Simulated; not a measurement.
Single-point calculation, with input and output: EuZn₂

EuZn₂ (Imma, 6 atoms in the cell), computed with DFT PBEsol, scalar-relativistic, plane waves, PAW, spin-polarised.

The structure derives from a Materials Project entry. Figures and captions count atoms from 1; the log counts them from 0 in places.

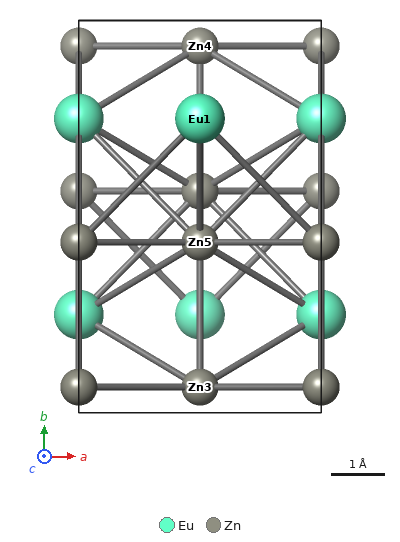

The structure (ball-and-stick view of the cell 2 times as large as that of the calculation, set on its symmetry axes, along the c axis; atoms are numbered from 1 in the order of the input). An atom can appear more than once, as a periodic image. Near neighbours in the periodic cell (some may lie outside the picture): Eu has 12 Zn at 3.16 to 3.43 Å; Zn has 6 Eu at 3.16 to 3.43 Å and 4 Zn at 2.65 to 2.78 Å.

## Input
```yaml
crystal:
  lattice:
    - [-2.32720515, 3.76634786, 3.75770833]
    - [2.32720515, -3.76634786, 3.75770833]
    - [2.32720515, 3.76634786, -3.75770833]
  atoms:
    - { symbol: Eu, position: [0.69791083, 0.44791083, 0.25], spin: 7.0 }
    - { symbol: Eu, position: [0.30208917, 0.55208917, 0.75], spin: 7.0 }
    - { symbol: Zn, position: [0.72877951, 0.16356514, 0.56521437] }
    - { symbol: Zn, position: [0.27122049, 0.83643486, 0.43478563] }
    - { symbol: Zn, position: [0.09835077, 0.16356514, 0.93478563] }
    - { symbol: Zn, position: [0.90164923, 0.83643486, 0.06521437] }
basis:
  ecutwfc: 420
kpoints:
  mp_grid: { grid: [4, 4, 4] }
hamiltonian:
  xc: pbesol
scf:
  occupations: { method: gaussian, width: 0.1 }
  lower_state_search: "off"
output:
  forces: true
  stress: true
  eigenvalues: true
  populations: true
  hubbard: { sites: [{ species: Eu, l: f }] }
magnetization:
  spin_polarized: true
```

Hardware: 8 threads of Arm Neoverse V2, 24 GiB of memory available, shared host.

Command:
```bash
dft run input.yaml --threads 8 --pin off --max-ram 14336MiB --backend cpu --events-out ev --progress --plain --runs-dir out
```

## The program's output
```
Eu: projections on atomic orbitals take those of the free atom [Kr 4d10] 4f7 5s2 5p6 5d0 6s2, of charge +0.00 (hamiltonian.pseudopotentials.projection_atoms); the dataset's partial waves leave at most 1.0e-3 of an orbital's norm unspanned inside its sphere
Engine: dft, aarch64-unknown-linux-gnu
Pseudopotentials: kind: paw
Pseudopotential: Eu, paw, valence charge 17, recommended cutoff 420 eV (normal), Eu.paw
Pseudopotential: Zn, paw, valence charge 12, recommended cutoff 420 eV (normal), Zn.paw
Functional definition: PBEsol
  exchange = pbesol_x
  correlation = pbesol_c
Crystal: 6 atoms, lattice volume = 131.746 Å³
Basis set: ecut = 420 eV, 2587 PW (Γ), exchange–correlation on 80×80×80 points (8 copies of the dense FFT grid, shifted against one another)
Bands: 58, of which v1, the nominal top of the filled ones, is band 41 counted from 1 (40 counted from 0)
Symmetry: 8 space group operations
Space group: Imma (ITA 74), of the structure as read, at distance tolerance 5.1e-5 Å
Magnetic group: BNS 74.554 (UNI 652), of the structure as read, at distance tolerance 5.1e-5 Å
k-points: 18 of 64
Non-local potential: Eu, projectors of the file, l = 0: 3, l = 1: 2, l = 2: 2, l = 3: 3
Non-local potential: Zn, projectors of the file, l = 0: 2, l = 1: 2, l = 2: 3, l = 3: 1
PAW form: soft (Blöchl's): semilocal exchange-correlation on the pseudo side does not see the compensation charge
PAW frozen core: Eu, regenerated for the run's functional, and the local potential with it (the file was generated under x = pbe(κ = 0.804, μ = 0.2195149727645171), c = pbe(β = 0.06672455060314922))
PAW frozen core: Zn, regenerated for the run's functional, and the local potential with it (the file was generated under x = pbe(κ = 0.804, μ = 0.2195149727645171), c = pbe(β = 0.06672455060314922))
PAW one-centre angular grid: Eu, 590 points (default); XC on 64 Gauss nodes
PAW one-centre angular grid: Zn, 590 points (default); XC on 64 Gauss nodes
Initial density: superposition of atomic densities (chi_scale 0.1, normalization cell)
Starting moments: Σ|m| = 14 μB on 2 of 6 sites
Initial wavefunctions: pseudopotential atomic-orbital guess
Functional: x = pbesol(κ = 0.804, μ = 0.12345679012345678), c = pbesol(β = 0.046)
SCF iter   1: F=—  HF=-30451.927657 eV  |F-HF|=—  |Δ(HF+E_count)|=         —  Δρ=2.52e-1 (↑2.52e-1 ↓1.89e-1)  dr2=1.16e1  dr2_m=5.76e1  M=16.010 μB ∫|m|=16.021 μB  β_m=1.00  ethr=3.10e-3  ⟨swp⟩=6.2  Hψ=8553  notcnv=0
preconditioner: auto → Kerker (q_TF=auto, 2.521 Å⁻¹)  [metal: Δε(μ)=0.019 eV  Ē_g=8.600 eV  σ=0.100 eV  W_gap=0.11  n_scr=36 (ndim 8)  ℏωp=28.6 eV  f_vac=0.000  D(μ)=3.95/eV (n_scr^D=32)]
spin=Collinear: Kerker preconditioning applied to the charge; magnetization (m = ρ↑ − ρ↓) channel mixes plain (no charge-response kernel on spin).
SCF iter   2: F=—  HF=-30436.998859 eV  |F-HF|=—  |Δ(HF+E_count)|=    1.49e1  Δρ=3.42e-2 (↑3.42e-2 ↓2.23e-2)  dr2=1.51e0  dr2_m=7.89e-1  M=15.440 μB ∫|m|=15.445 μB  β_m=1.00  ethr=3.10e-3  ⟨swp⟩=3.6  Hψ=5614  notcnv=0  defer=147
SCF iter   3: F=—  HF=-30444.341707 eV  |F-HF|=—  |Δ(HF+E_count)|=    7.34e0  Δρ=8.11e-3 (↑8.06e-3 ↓8.11e-3)  dr2=4.28e-1  dr2_m=1.83e-2  M=14.860 μB ∫|m|=14.873 μB  β_m=0.30  ethr=1.84e-3  ⟨swp⟩=2.8  Hψ=3680  notcnv=0  defer=145
SCF iter   4: F=—  HF=-30448.814001 eV  |F-HF|=—  |Δ(HF+E_count)|=    4.47e0  Δρ=1.42e-2 (↑1.42e-2 ↓6.37e-3)  dr2=1.14e-1  dr2_m=1.10e-1  M=14.471 μB ∫|m|=14.486 μB  β_m=0.30  ethr=5.22e-4  ⟨swp⟩=3.7  Hψ=4363  notcnv=0  defer=145
SCF iter   5: F=—  HF=-30452.022640 eV  |F-HF|=—  |Δ(HF+E_count)|=    3.21e0  Δρ=1.87e-2 (↑1.87e-2 ↓7.66e-3)  dr2=6.66e-1  dr2_m=6.16e-2  M=14.720 μB ∫|m|=14.737 μB  β_m=1.00  ethr=1.39e-4  ⟨swp⟩=2.6  Hψ=4595  notcnv=0  defer=150
SCF iter   6: F=—  HF=-30453.446811 eV  |F-HF|=—  |Δ(HF+E_count)|=    1.42e0  Δρ=1.34e-2 (↑1.34e-2 ↓4.29e-3)  dr2=3.01e-1  dr2_m=3.41e-2  M=14.464 μB ∫|m|=14.479 μB  β_m=1.00  ethr=1.39e-4  ⟨swp⟩=3.0  Hψ=4225  notcnv=0  defer=150
SCF iter   7: F=—  HF=-30453.937454 eV  |F-HF|=—  |Δ(HF+E_count)|=   4.91e-1  Δρ=7.84e-3 (↑7.84e-3 ↓2.35e-3)  dr2=7.17e-2  dr2_m=2.61e-2  M=14.201 μB ∫|m|=14.214 μB  β_m=0.30  ethr=1.39e-4  ⟨swp⟩=3.1  Hψ=4298  notcnv=0  defer=152
SCF iter   8: F=—  HF=-30454.118743 eV  |F-HF|=—  |Δ(HF+E_count)|=   1.81e-1  Δρ=7.09e-3 (↑7.09e-3 ↓1.34e-3)  dr2=4.79e-2  dr2_m=2.02e-2  M=14.204 μB ∫|m|=14.217 μB  β_m=0.30  ethr=8.74e-5  ⟨swp⟩=2.1  Hψ=3254  notcnv=0  defer=160
SCF iter   9: F=—  HF=-30454.205039 eV  |F-HF|=—  |Δ(HF+E_count)|=   8.63e-2  Δρ=8.11e-3 (↑8.11e-3 ↓1.34e-3)  dr2=9.31e-2  dr2_m=1.66e-2  M=14.332 μB ∫|m|=14.349 μB  β_m=1.00  ethr=5.84e-5  ⟨swp⟩=2.5  Hψ=3367  notcnv=0  defer=160
SCF iter  10: F=—  HF=-30454.246856 eV  |F-HF|=—  |Δ(HF+E_count)|=   4.18e-2  Δρ=9.26e-4 (↑9.26e-4 ↓9.18e-4)  dr2=2.06e-3  dr2_m=4.72e-4  M=14.259 μB ∫|m|=14.276 μB  β_m=0.30  ethr=5.84e-5  ⟨swp⟩=2.4  Hψ=3465  notcnv=0  defer=160
SCF iter  11: F=—  HF=-30454.264189 eV  |F-HF|=—  |Δ(HF+E_count)|=   1.73e-2  Δρ=7.41e-4 (↑6.85e-4 ↓7.41e-4)  dr2=8.74e-5  dr2_m=5.96e-4  M=14.249 μB ∫|m|=14.266 μB  β_m=0.30  ethr=2.51e-6  ⟨swp⟩=2.0  Hψ=3635  notcnv=0  defer=160
Mixer restart at iter 11: flushing history
spin-set hold released at iteration 11 (site moments contracting): the magnetisation degrees of freedom join the quasi-Newton model from the next iteration; the mixer history was flushed
SCF iter  12: F=—  HF=-30454.272922 eV  |F-HF|=—  |Δ(HF+E_count)|=   8.73e-3  Δρ=6.05e-4 (↑4.22e-4 ↓6.05e-4)  dr2=7.12e-5  dr2_m=3.13e-4  M=14.252 μB ∫|m|=14.269 μB  β_m=0.65  ethr=1.07e-7  ⟨swp⟩=2.0  Hψ=3497  notcnv=0  defer=160
SCF iter  13: F=—  HF=-30454.283179 eV  |F-HF|=—  |Δ(HF+E_count)|=   1.03e-2  Δρ=3.69e-3 (↑3.69e-3 ↓1.59e-4)  dr2=1.61e-2  dr2_m=4.30e-3  M=14.224 μB ∫|m|=14.240 μB  β_m=0.40  ethr=8.69e-8  ⟨swp⟩=3.1  Hψ=4973  notcnv=0  defer=160  recentre
SCF iter  14: F=—  HF=-30454.281701 eV  |F-HF|=—  |Δ(HF+E_count)|=   1.48e-3  Δρ=6.99e-4 (↑6.99e-4 ↓2.13e-4)  dr2=3.60e-4  dr2_m=2.38e-4  M=14.250 μB ∫|m|=14.267 μB  β_m=0.70  ethr=8.69e-8  ⟨swp⟩=2.5  Hψ=3985  notcnv=0  defer=160
SCF iter  15: F=—  HF=-30454.281955 eV  |F-HF|=—  |Δ(HF+E_count)|=   2.54e-4  Δρ=6.19e-4 (↑6.19e-4 ↓5.39e-5)  dr2=4.39e-4  dr2_m=1.29e-4  M=14.251 μB ∫|m|=14.268 μB  β_m=0.85  ethr=8.69e-8  ⟨swp⟩=2.0  Hψ=3377  notcnv=0  defer=160
SCF iter  16: F=—  HF=-30454.281929 eV  |F-HF|=—  |Δ(HF+E_count)|=   2.56e-5  Δρ=3.81e-5 (↑3.81e-5 ↓2.84e-5)  dr2=2.53e-6  dr2_m=3.20e-7  M=14.257 μB ∫|m|=14.274 μB  β_m=0.62  ethr=8.69e-8  ⟨swp⟩=2.3  Hψ=2856  notcnv=0  defer=160
SCF iter  17: F=—  HF=-30454.281932 eV  |F-HF|=—  |Δ(HF+E_count)|=   2.29e-6  Δρ=9.34e-6 (↑9.34e-6 ↓7.95e-6)  dr2=1.59e-7  dr2_m=5.72e-8  M=14.257 μB ∫|m|=14.275 μB  β_m=0.81  ethr=3.08e-9  ⟨swp⟩=2.3  Hψ=3019  notcnv=0  defer=160
SCF iter  18: F=—  HF=-30454.281932 eV  |F-HF|=—  |Δ(HF+E_count)|=   2.46e-7  Δρ=8.83e-6 (↑8.83e-6 ↓3.43e-6)  dr2=1.34e-7  dr2_m=2.24e-8  M=14.258 μB ∫|m|=14.275 μB  β_m=0.91  ethr=1.22e-10  ⟨swp⟩=13.0  Hψ=10212  notcnv=0
SCF iter  19: F=-30454.281932 eV  HF=-30454.281932 eV  |F-HF|=3.78e-9  |Δ(HF+E_count)|=   2.52e-8  Δρ=3.01e-6 (↑3.01e-6 ↓6.75e-7)  dr2=9.44e-9  dr2_m=3.11e-9  M=14.258 μB ∫|m|=14.275 μB  ethr=1.22e-10  ⟨swp⟩=3.0  Hψ=7151  notcnv=0
SCF 1 converged in 19 iterations: F = -30454.281932 eV  dr2 = 9.44e-9
  greatest PAW one-centre occupation: 1.000 electrons in one spin orbital (limit 2), on the Eu atom at site 1 (counted from 0), in its partial waves of l = 0
```

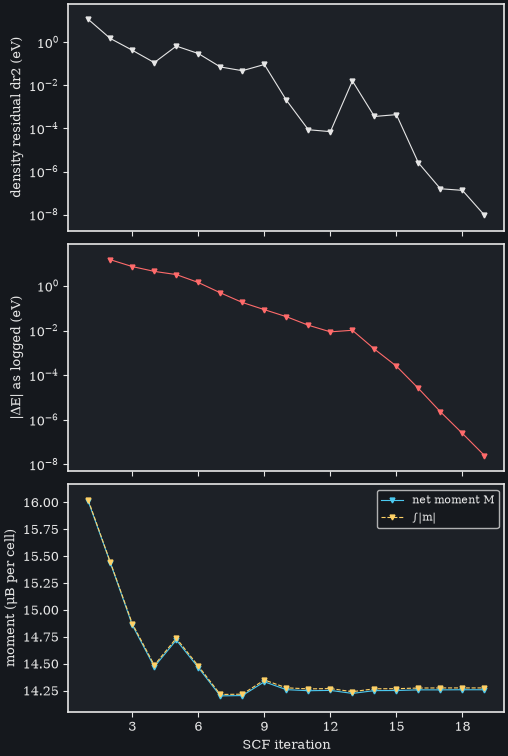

Convergence of the self-consistent field: density residual dr2, size of the energy change and magnetic moment against the SCF iteration. The residual falls unevenly and jumps up by a factor of two or more 2 times on the way down. The net moment goes from 16.0 to 14.3 μB per cell.

```
SCF converged after 19 iterations
Magnetization: 14.2578 μB (48.1289 up, 33.8711 down)
Absolute magnetization: 14.2794 μB (∫|ρ↑−ρ↓|, with the PAW one-centre terms)
Spin contamination: 0.0681 ħ² per cell (⟨S²⟩ above its minimum at these occupations)
Per-site moments (μB) at R_I (Å): [(6.757368315536037, 1.3031433251438644), (6.757368315536037, 1.3031433251438644), (0.013602741016736891, 1.0921196967188138), (0.013602741016737077, 1.0921196967188138), (0.013602741016736499, 1.0921196967188138), (0.013602741016736801, 1.0921196967188138)]
Free energy (F): -30454.281932 eV
Harris-Foulkes:  -30454.281932 eV  (|F-HF|=3.78e-9)
Internal energy: -30454.252372 eV  (E = F + TS)
E sigma→0 (E₀):  -30454.267152 eV
Entropy (-TS):   -0.029560 eV (-4.927 meV/atom)
Fermi energy:    10.581654 eV
--- Per-component energies (eV) ---
  E_band       = 160.065928
  E_kinetic    = 1234.125910
  E_local      = -10314.919989  (includes V_loc(G=0)·N_el)
  E_nonlocal   = 3379.363598
  E_hartree    = 4237.808087
  E_xc         = -900.199567
  E_vxc        = -621.559731  (∫ρ·V_xc dr)
  E_paw        = -19713.199175  (= ΣΔE_a)
  E_vpaw       = -1992.564937  (= ΣTr[D̂ρ^β])
  E_aug_tail   = -0.001445  (compensation charges beyond the density's cutoff)
  E_ewald      = -8381.592873
  E_core_change = 4.363082  (= ΣΔE_core)
  E_smearing   = -0.029560  (= −TS)
  E_closure    = -0.000000  (closes the sum)
  Σ components = -30454.281932   (vs F -30454.281932, Δ=0.00e0)
--- Forces (eV/Å), atoms counted from 1 ---
  atom   1  Eu     0.00000000     0.00000000     0.05430123
  atom   2  Eu     0.00000000     0.00000000    -0.05430123
  atom   3  Zn     0.00000000    -0.05135268     0.05733964
  atom   4  Zn     0.00000000     0.05135268    -0.05733964
  atom   5  Zn     0.00000000     0.05135268     0.05733964
  atom   6  Zn     0.00000000    -0.05135268    -0.05733964
  max |Σ_I F_I| component: 6.94e-18 eV/Å
--- Stress (GPa, compression-positive) ---
       -3.193426       0.000000       0.000000
        0.000000      -3.277734       0.000000
        0.000000       0.000000      -2.972004
  P = ⅓ Tr σ = -3.1477 GPa (-31.477 kbar)
--- Band table (eV; the first three rows and the last of 36) ---
  k-point 0 ↑: bands = ["-30.6976", "-30.6670", "-9.5727", "-9.5511", "-9.4459", "-9.3895", "-9.3738", "-9.3152", "2.7760", "3.2538", "3.2833", "3.3173", "3.3396", "3.3404", "3.3712", "3.3822", "3.4650", "3.5124", "3.5459", "3.5870", "3.6146", "3.6192", "3.6242", "3.6919", "3.7234", "3.8082", "3.8859", "3.9279", "3.9722", "6.5234", "8.1070", "9.0360", "9.4537", "9.7117", "9.8578", "10.0402", "10.0888", "10.1618", "10.1798", "10.1970", "10.1971", "10.1981", "10.2115", "10.2364", "10.2368", "10.2425", "10.2961", "10.3071", "10.3139", "10.6519", "11.9141", "12.3617", "13.1386", "13.7648", "14.1493", "14.7767", "14.8465", "15.2853"]
  k-point 1 ↑: bands = ["-30.6926", "-30.6710", "-9.5698", "-9.5250", "-9.4942", "-9.3931", "-9.3701", "-9.3458", "3.1720", "3.2137", "3.2686", "3.2935", "3.3426", "3.3483", "3.3723", "3.4075", "3.4507", "3.5246", "3.5604", "3.5878", "3.6071", "3.6842", "3.7474", "3.7684", "3.7763", "3.7794", "3.9303", "3.9413", "4.0021", "6.7020", "6.8899", "8.4791", "9.6871", "9.8019", "10.0044", "10.0799", "10.1388", "10.1404", "10.1668", "10.1845", "10.1890", "10.2112", "10.2290", "10.2431", "10.2484", "10.2613", "10.2956", "10.4352", "10.4374", "10.5509", "11.4384", "12.1266", "12.8520", "14.2224", "14.4890", "14.7011", "14.7325", "15.6059"]
  k-point 2 ↑: bands = ["-30.6813", "-30.6813", "-9.5587", "-9.5587", "-9.4403", "-9.4403", "-9.3744", "-9.3744", "3.1863", "3.1863", "3.2694", "3.2694", "3.3246", "3.3246", "3.3773", "3.3773", "3.5228", "3.5228", "3.5598", "3.5598", "3.6795", "3.6795", "3.7986", "3.7986", "3.8445", "3.8445", "3.9970", "3.9970", "5.3325", "5.3325", "7.4744", "7.4744", "9.2204", "9.2204", "10.0596", "10.0596", "10.1448", "10.1448", "10.1727", "10.1727", "10.2193", "10.2193", "10.2234", "10.2234", "10.2479", "10.2479", "10.3172", "10.3172", "10.7439", "10.7439", "11.4041", "11.4041", "13.9969", "13.9969", "14.1252", "14.1252", "15.5463", "15.5463"]
  k-point 17 ↓: bands = ["-27.6511", "-27.6465", "-7.3934", "-7.3894", "-7.2267", "-7.0883", "-7.0519", "-6.9626", "3.2127", "3.2481", "3.2490", "3.3382", "3.3517", "3.3868", "3.4272", "3.4421", "3.4422", "3.4813", "3.5703", "3.6257", "3.6402", "3.6900", "3.6970", "3.7954", "3.8253", "3.8760", "3.8996", "3.9265", "5.2458", "5.9167", "6.1894", "8.2144", "10.4049", "10.8445", "12.6863", "12.7073", "12.9769", "13.0265", "13.2393", "13.4823", "13.4932", "13.8352", "14.3270", "14.4679", "14.4699", "14.6059", "14.6806", "14.7725", "14.9196", "14.9283", "14.9385", "15.0390", "15.0558", "15.1500", "15.1642", "15.4128", "15.5105", "15.5125"]
--- Löwdin populations: 6 sites ---
  site symbol       q [e]    m [muB]
     0     Eu     18.1481     7.1080
     1     Eu     18.1481     7.1080
     2     Zn     11.0794    -0.0194
     3     Zn     11.0794    -0.0194
     4     Zn     11.0794    -0.0194
     5     Zn     11.0794    -0.0194
  spilling = 0.016905 (of n_electrons = 82.000000)
--- Occupation matrices: 2 shells (Löwdin-built; ε = 2.00e-2, provisional) ---
  Eu0 f_4F: site group C2v (mm2)
  Eu0 f_4F up     Tr n = 6.7851  λ = 0.959 0.962 0.966 0.966 0.972 0.979 0.982  [7× z3 0.14 A1(0.29)]
  Eu0 f_4F dn     Tr n = 0.0300  λ = 0.003 0.003 0.004 0.004 0.005 0.005 0.006  [7× z3 0.14 A1(0.29)]
  Eu1 f_4F: site group C2v (mm2)
  Eu1 f_4F up     Tr n = 6.7851  λ = 0.959 0.962 0.966 0.966 0.972 0.979 0.982  [7× z3 0.14 A1(0.29)]
  Eu1 f_4F dn     Tr n = 0.0300  λ = 0.003 0.003 0.004 0.004 0.005 0.005 0.006  [7× z3 0.14 A1(0.29)]
  Tr n, λ and their labels are of the run-group-symmetrised matrices; stabiliser: 8 of 16 elements of G0×{1,Θ} (closed), max defect 9.2e-16 at τ = 4.2e-3
```

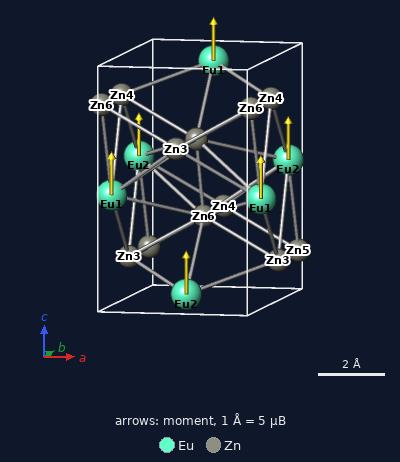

Magnetic moments of the sites as yellow arrows (ball-and-stick view of the cell 2 times as large as that of the calculation, set on its symmetry axes, seen slightly off an axis; atoms are numbered from 1 in the order of the input); small moments hardly show. The run is collinear, so the axis drawn is arbitrary. Site moments: Eu1, Eu2 (6.76 μB). They are counted near the atoms and needn't add up to the moment of the cell.

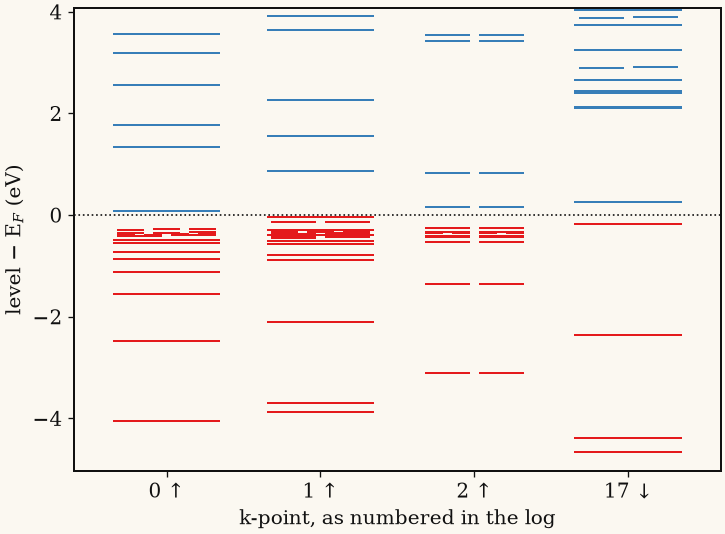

Kohn–Sham levels near the Fermi level (dotted) at the few k-points that the log prints; levels within 0.02 eV of each other stand side by side. The system is metallic on the full mesh.

## Key numbers

```json
{"quantity": "outcome", "value": "converged"}
{"quantity": "space group (tolerance 0.01 Å)", "value": "Imma (74)"}
{"quantity": "electrons treated", "value": "82"}
{"quantity": "free energy", "value": "−30454.2819 eV"}
{"quantity": "Fermi energy", "value": "10.582 eV"}
{"quantity": "gap on the k-point mesh", "value": "none (metallic)"}
{"quantity": "net moment of the cell", "value": "14.26 μB"}
{"quantity": "integrated absolute moment", "value": "14.28 μB"}
{"quantity": "pressure", "value": "−3.15 GPa"}
{"quantity": "largest force (length of the vector)", "value": "0.077 eV/Å"}
{"quantity": "wall time", "value": "6.3 s (CPU time 45 s)"}
{"quantity": "peak memory", "value": "0.78 GiB"}
```

## Remarks

The electronic state found may not be the lowest one.
